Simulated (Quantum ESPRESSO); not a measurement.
## Magnetic state of FeAgO2 from several starts

Wanted: the moments of FeAgO2 and the energy of each order that was tried.

Program: Quantum ESPRESSO 7.5. Level of theory: PBE with U = 4.5 eV on Fe d (ortho-atomic projectors); plane waves with GBRV 1.5 PBE potentials, no spin-orbit coupling. Results are calculated unless marked as measured.

## 1. Starting point

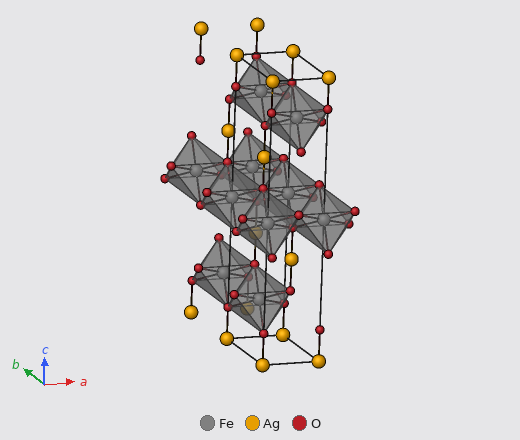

Start, viewed from a free direction; iron grey, silver orange, oxygen red. 1×2×1 cells are drawn. This picture shows the conventional cell, with its axes. Some periodic images of atoms are drawn too.

The cell comes from the Crystallography Open Database.

## 2. Start 1: ferro +

The signs are those of the starting moments on the seeded atoms, the atoms that are given a moment.

pw.in

```
&CONTROL
  calculation = 'scf'
  prefix = 'pwscf'
  outdir = './tmp'
  pseudo_dir = './pseudo'
  disk_io = 'nowf'
/
&SYSTEM
  ibrav = 0
  celldm(1) = 8
  nat = 4
  ntyp = 3
  ecutwfc = 40
  ecutrho = 280
  nbnd = 34
  occupations = 'smearing'
  smearing = 'fd'
  degauss = 0.00367493
  nspin = 2
  starting_magnetization(1) = 0.25
  starting_magnetization(2) = 0
  starting_magnetization(3) = 0
/
&ELECTRONS
  conv_thr = 8d-09
  electron_maxstep = 150
  mixing_beta = 0.3
/
ATOMIC_SPECIES
Fe     55.8450 fe_pbe_v1.5.uspp.F.UPF
Ag    107.8682 ag_pbe_v1.4.uspp.F.UPF
O      15.9990 o_pbe_v1.2.uspp.F.UPF
CELL_PARAMETERS alat
   0.3589416665844    0.2072350678147    1.4637503607076
  -0.3589416665844    0.2072350678147    1.4637503607076
   0.0000000000000   -0.4144701356531    1.4637503607076
ATOMIC_POSITIONS crystal
Fe      0.5000000000    0.5000000000    0.5000000000
Ag      0.0000000000    0.0000000000    0.0000000000
O       0.1112000000    0.1112000000    0.1112000000
O       0.8888000000    0.8888000000    0.8888000000
K_POINTS automatic
10 10 10 0 0 0
HUBBARD {ortho-atomic}
U Fe-3d 4.5000
```

Command:

```sh
OMP_NUM_THREADS=1 mpirun -n 4 pw.x -nk 4 -in pw.in > pw.out
```

Output:

```text
Program PWSCF v.7.5 starts

     Message from routine setup:
     using ibrav=0 with symmetry is DISCOURAGED, use correct ibrav instead

     K-points division:     npool     =       4
     Subspace diagonalization in iterative solution of the eigenvalue problem:

     G-vector sticks info
     --------------------
     sticks:   dense  smooth     PW     G-vecs:    dense   smooth      PW
     Sum        1513     865    303                26475    11465    2337

     Using Slab Decomposition

     bravais-lattice index     =            0
     lattice parameter (alat)  =       8.0000  a.u.
     unit-cell volume          =     334.4840 (a.u.)^3
     number of atoms/cell      =            4
     number of atomic types    =            3
     number of electrons       =        47.00
     number of Kohn-Sham states=           34
     kinetic-energy cutoff     =      40.0000  Ry
     charge density cutoff     =     280.0000  Ry
     scf convergence threshold =      8.0E-09
     mixing beta               =       0.3000
     number of iterations used =            8  plain     mixing
     Exchange-correlation= SLA  PW   PBE  PBE
                           (   1   4   3   4   0   0   0)
     Hubbard projectors: ortho-atomic
     Hubbard parameters of DFT+U (Dudarev formulation) in eV:
     U(Fe-3d) =  4.5000

     Internal variables: lda_plus_u =T, lda_plus_u_kind = 0

     Internal variables: orbital_resolved =F, hub_pot_fix =F, apply_U = F

     celldm(1)=   8.000000  celldm(2)=   0.000000  celldm(3)=   0.000000
     celldm(4)=   0.000000  celldm(5)=   0.000000  celldm(6)=   0.000000

     crystal axes: (cart. coord. in units of alat)
               a(1) = (   0.358942   0.207235   1.463750 )
               a(2) = (  -0.358942   0.207235   1.463750 )
               a(3) = (   0.000000  -0.414470   1.463750 )

     reciprocal axes: (cart. coord. in units 2 pi/alat)
               b(1) = (  1.392984  0.804240  0.227726 )
               b(2) = ( -1.392984  0.804240  0.227726 )
               b(3) = (  0.000000 -1.608479  0.227726 )

     PseudoPot. # 1 for Fe read from file:
     fe_pbe_v1.5.uspp.F.UPF
     Pseudo is Ultrasoft + core correction, Zval = 16.0
     Generated by new atomic code, or converted to UPF format
     Using radial grid of  861 points,  6 beta functions with:
                l(1) =   0
                l(2) =   0
                l(3) =   1
                l(4) =   1
                l(5) =   2
                l(6) =   2
     Q(r) pseudized with  8 coefficients,  rinner =    1.000   1.000   1.000
                                                       1.000   1.000

     PseudoPot. # 2 for Ag read from file:
     ag_pbe_v1.4.uspp.F.UPF
     Pseudo is Ultrasoft + core correction, Zval = 19.0
     Generated by new atomic code, or converted to UPF format
     Using radial grid of  887 points,  6 beta functions with:
                l(1) =   0
                l(2) =   0
                l(3) =   1
                l(4) =   1
                l(5) =   2
                l(6) =   2
     Q(r) pseudized with  6 coefficients,  rinner =    1.300   1.300   1.300
                                                       1.300   1.300

     PseudoPot. # 3 for O  read from file:
     o_pbe_v1.2.uspp.F.UPF
     Pseudo is Ultrasoft + core correction, Zval =  6.0
     Generated by new atomic code, or converted to UPF format
     Using radial grid of  737 points,  5 beta functions with:
                l(1) =   0
                l(2) =   0
                l(3) =   1
                l(4) =   1
                l(5) =   2
     Q(r) pseudized with  8 coefficients,  rinner =    0.900   0.900   0.900
                                                       0.900   0.900

     atomic species   valence    mass     pseudopotential
     Fe               16.00    55.84500     Fe( 1.00)
     Ag               19.00   107.86820     Ag( 1.00)
     O                 6.00    15.99900     O ( 1.00)

     Starting magnetic structure
     atomic species   magnetization
     Fe              0.250
     Ag              0.000
     O               0.000

     12 Sym. Ops., with inversion, found

   Cartesian axes

     site n.     atom                  positions (alat units)
         1        Fe     tau(   1) = (   0.0000000  -0.0000000   2.1956255  )
         2        Ag     tau(   2) = (   0.0000000   0.0000000   0.0000000  )
         3        O      tau(   3) = (  -0.0000000  -0.0000000   0.4883071  )
         4        O      tau(   4) = (  -0.0000000  -0.0000000   3.9029440  )

     number of k points=   116  Fermi-Dirac smearing, width (Ry)=  0.0037

     Number of k-points >= 100: set verbosity='high' to print them.

     Dense  grid:    26475 G-vectors     FFT dimensions: (  72,  72,  72)

     Smooth grid:    11465 G-vectors     FFT dimensions: (  50,  50,  50)

     Check: negative core charge=   -0.000025
     Generating pointlists ...
     new r_m :   0.1983 (alat units)  1.5864 (a.u.) for type    1
     new r_m :   0.2014 (alat units)  1.6114 (a.u.) for type    2
     new r_m :   0.1983 (alat units)  1.5864 (a.u.) for type    3

     Initial potential from superposition of free atoms

     starting charge      45.4999, renormalised to      47.0000

     STARTING HUBBARD OCCUPATIONS:

     =================== HUBBARD OCCUPATIONS ===================
     ------------------------ ATOM    1 ------------------------
     Tr[ns(  1)] (up, down, total) =   5.00000  0.00000  5.00000
     Atomic magnetic moment for atom   1 =   5.00000
     [... lines left out ...]
     Number of occupied Hubbard levels =    5.0000

     Atomic wfc used for Hubbard projectors are orthogonalized

     Starting wfcs are   34 randomized atomic wfcs

     Self-consistent Calculation

     iteration #  1     ecut=    40.00 Ry     beta= 0.30
     Davidson diagonalization with overlap
     ethr =  1.00E-02,  avg # of iterations =  5.4

     =================== HUBBARD OCCUPATIONS ===================
     ------------------------ ATOM    1 ------------------------
     Tr[ns(  1)] (up, down, total) =   4.95996  4.67325  9.63321
     Atomic magnetic moment for atom   1 =   0.28671
     [... lines left out ...]
     Number of occupied Hubbard levels =    9.6332

     total energy              =    -593.67515560 Ry
     estimated scf accuracy    <      39.54441009 Ry

     total magnetization       =     0.34 Bohr mag/cell
     absolute magnetization    =     0.70 Bohr mag/cell

     iteration #  2     ecut=    40.00 Ry     beta= 0.30
     Davidson diagonalization with overlap
     ethr =  1.00E-02,  avg # of iterations =  4.1

     total energy              =    -606.12353429 Ry
     estimated scf accuracy    <      93.30890494 Ry

     total magnetization       =     0.10 Bohr mag/cell
     absolute magnetization    =     0.15 Bohr mag/cell

     iteration #  3     ecut=    40.00 Ry     beta= 0.30
     Davidson diagonalization with overlap
     ethr =  1.00E-02,  avg # of iterations =  4.2

     total energy              =    -609.80501085 Ry
     estimated scf accuracy    <       8.57268317 Ry

     total magnetization       =     3.00 Bohr mag/cell
     absolute magnetization    =     3.12 Bohr mag/cell

     [... further iterations left out ...]

     iteration # 17     ecut=    40.00 Ry     beta= 0.30
     Davidson diagonalization with overlap
     ethr =  1.78E-09,  avg # of iterations =  2.0

     total energy              =    -610.40013750 Ry
     estimated scf accuracy    <       0.00000032 Ry

     total magnetization       =     5.00 Bohr mag/cell
     absolute magnetization    =     5.00 Bohr mag/cell

     iteration # 18     ecut=    40.00 Ry     beta= 0.30
     Davidson diagonalization with overlap
     ethr =  6.70E-10,  avg # of iterations =  2.0

     total energy              =    -610.40013753 Ry
     estimated scf accuracy    <       0.00000020 Ry

     total magnetization       =     5.00 Bohr mag/cell
     absolute magnetization    =     5.00 Bohr mag/cell

     iteration # 19     ecut=    40.00 Ry     beta= 0.30
     Davidson diagonalization with overlap
     ethr =  4.16E-10,  avg # of iterations =  1.6

     total energy              =    -610.40013759 Ry
     estimated scf accuracy    <       0.00000001 Ry

     total magnetization       =     5.00 Bohr mag/cell
     absolute magnetization    =     5.00 Bohr mag/cell

     iteration # 20     ecut=    40.00 Ry     beta= 0.30
     Davidson diagonalization with overlap
     ethr =  2.20E-11,  avg # of iterations =  2.0

     Magnetic moment per site  (integrated on atomic sphere of radius R)
     atom   1 (R=0.198)  charge= 13.0711  magn=  4.0003
     atom   2 (R=0.201)  charge= 15.3706  magn=  0.0361
     atom   3 (R=0.198)  charge=  5.5939  magn=  0.2791
     atom   4 (R=0.198)  charge=  5.5939  magn=  0.2791

     End of self-consistent calculation

     =================== HUBBARD OCCUPATIONS ===================
     ------------------------ ATOM    1 ------------------------
     Tr[ns(  1)] (up, down, total) =   4.98113  0.70685  5.68798
     Atomic magnetic moment for atom   1 =   4.27429
     [... lines left out ...]
     Number of occupied Hubbard levels =    5.6880

     Number of k-points >= 100: set verbosity='high' to print the bands.

     the Fermi energy is    12.3163 ev

!    total energy              =    -610.40013762 Ry
     estimated scf accuracy    <          7.2E-10 Ry
     smearing contrib. (-TS)   =      -0.00000002 Ry
     internal energy E=F+TS    =    -610.40013760 Ry

     The total energy is F=E-TS. E is the sum of the following terms:
     one-electron contribution =    -318.16225840 Ry
     hartree contribution      =     180.58834887 Ry
     xc contribution           =     -72.84977344 Ry
     ewald contribution        =    -400.07170684 Ry
     Hubbard energy            =       0.09525221 Ry

     total magnetization       =     5.00 Bohr mag/cell
     absolute magnetization    =     5.00 Bohr mag/cell

     convergence has been achieved in  20 iterations

=------------------------------------------------------------------------------=
   JOB DONE.
=------------------------------------------------------------------------------=
```

The job ended after 4.2 min (4 MPI ranks of Arm Neoverse V2, shared host; peak memory 0.73 GiB; 17 min of CPU time).

Spin moment in the atom's sphere by atom:

```csv
atom,spin moment in the atom's sphere (μB)
Fe1,4.00
Ag2,0.04
O3,0.28
O4,0.28
```

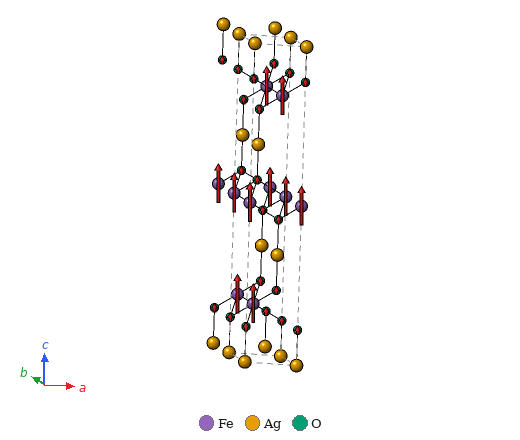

Spin moment in the atom's sphere as arrows, the longest 4.00 μB. Up and down stand for the sign. Arrows give size and sign along the axis of quantisation, drawn up and down the page. Each arrow also spans its atom, so small moments look longer than they are. 1×2×1 conventional cells are drawn. Some periodic images of atoms are drawn too.

Read from the output:

```
smearing term TS       : 2.82e-7 eV
magnetization          : 5 μB
absolute magnetization : 5.003 μB
final state            : ferromagnetic
```

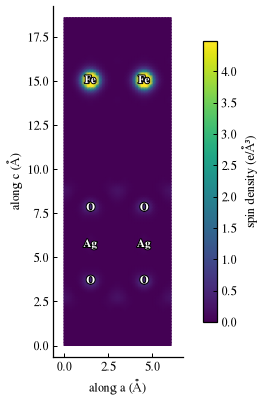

Spin density in the ac plane of the conventional cell at fractional y = 0.000, with atoms of Fe and Ag and O within 0.2 Å of it. The map starts off the cell's origin, so that atoms lie inside it.

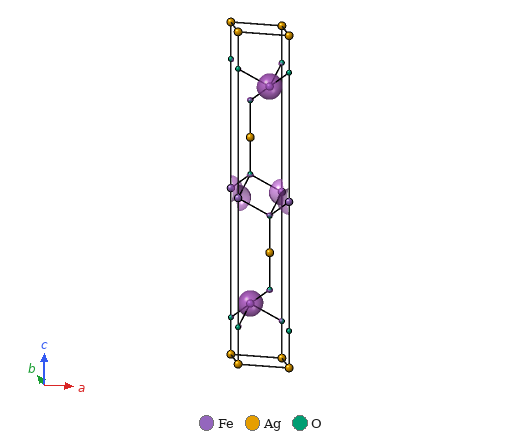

Surface of spin density = 0.56 e/Å³, which holds about 70 % of the integral of its size.

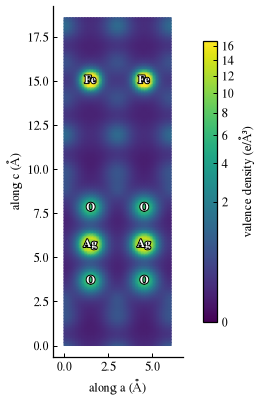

Valence density in the ac plane of the conventional cell at fractional y = 0.000, with atoms of Fe and Ag and O within 0.2 Å of it. It is the smooth field of the valence electrons, not physical close to the nuclei. The map starts off the cell's origin, so that atoms lie inside it. The colour scale is stretched toward low values.

(Part 1 of 2 ends here.)

[Logs and program files are shortened in this print: banners, set-up blocks, solver, clock and traceback lines can be left out without a mark of their own.]

[Logs are printed without paths, hosts, clocks, repeated set-up lines and the standing remarks that a program may print on its own settings, such as how far it seeks lower states.]

[Hosts, paths, dates, database ids (printed as entryN), source tags and the programs' standing remarks are cut or masked in the printed files.]

[Where a cell is said to come from a database of computed structures, the database is the Materials Project.]
